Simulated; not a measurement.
# Light absorbed by a sheet of MoSe₂

A sheet of MoSe₂, a = 3.320 Å in the plane. Its cell was built from a single layer of MoS₂, with all S replaced by Se. The run used PBE, for independent particles, on a mesh of 21 × 21 × 1 k-points, with Gaussian lines of 0.33 eV full width. The curve is for a free sheet in a vacuum, with light falling on it at a right angle.

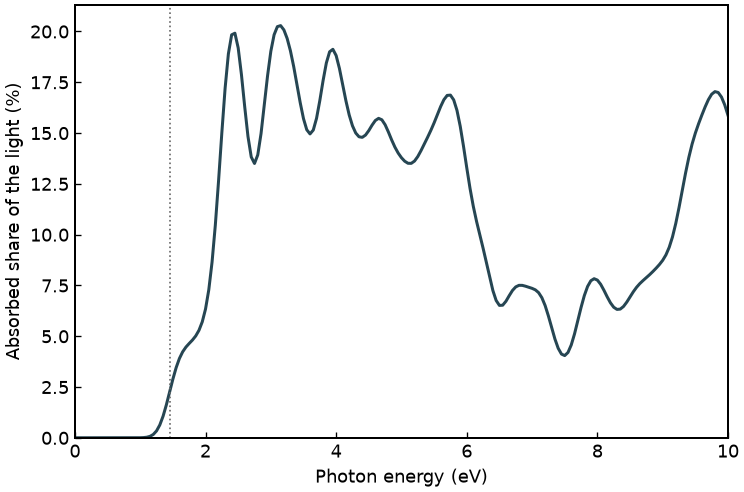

The dotted line marks the smallest vertical gap on the mesh, 1.45 eV. In the range drawn absorption is strongest at 3.1 eV, where the sheet takes up 20.3 % of the light. The first maximum lies at 2.4 eV with 20.0 %. At 2 eV it absorbs 6.3 %.

The attraction between electron and hole, which binds excitons especially strongly in sheets, is left out. Local fields are left out too. PBE as a rule gives too small a gap, which the missing attraction, strong in sheets, offsets in part.

Unless a measurement is named, the values are calculated.

Cost of the run (SCF and optical response, PBE, MoSe2, 3 atoms, k-mesh 8×8×1, cutoff 420 eV, dense mesh 21×21×1): 20 s of wall time on 4 threads of Intel Xeon 6975P-C (Granite Rapids), shared host.
